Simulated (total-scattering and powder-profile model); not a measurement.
# Reading crystallite size from peak widths: Na₂CrO₄

Na₂CrO₄ in the trigonal space group R3̄; a = 15.680 Å and c = 10.600 Å (computed by DFT). The lines were simulated for Cu Kα₁ and Kα₂ radiation with everything equal but the crystallites: large ones, ones of 100 nm and 20 nm, and ones with a microstrain of 0.1 %. The left panel shows the shape that the simulation gives one line, without its neighbours; the right one shows the widths of all lines. All widths are those of the Kα₁ line alone; the Kα₂ line beside it widens the peak that is measured.

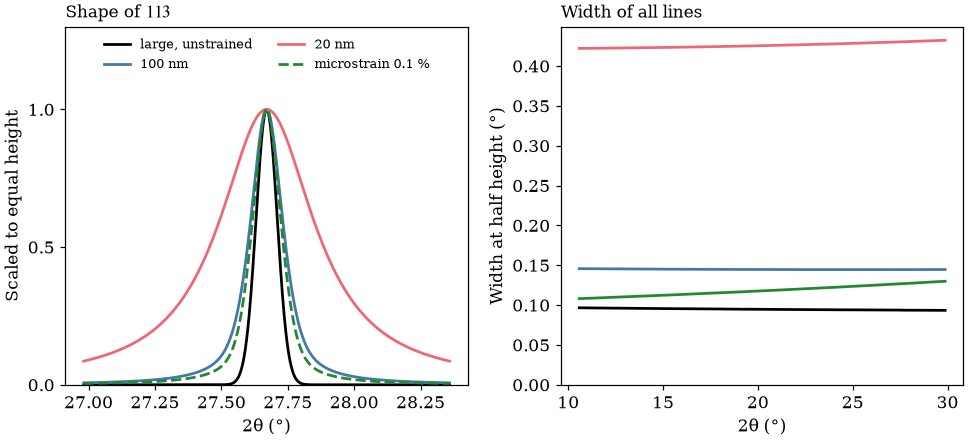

(113) at 27.7° is 0.094° wide for large, unstrained crystallites, which is the instrument's share, and 0.430° for crystallites of 20 nm. Scherrer's formula D = 0.9λ/(β cos θ), with the difference of 0.337° as β, gives 24 nm against the 20 nm put in; the two widths don't simply add, since the instrument's part is Gaussian and that of the size Lorentzian. Microstrain, a spread of the lattice constants, broadens lines by 4ε tan θ and so acts most at high angles, while the size broadens them by 1/cos θ, nearly evenly at low angles. That difference tells the two apart. The run says nothing on whether this crystal structure is the stable one.
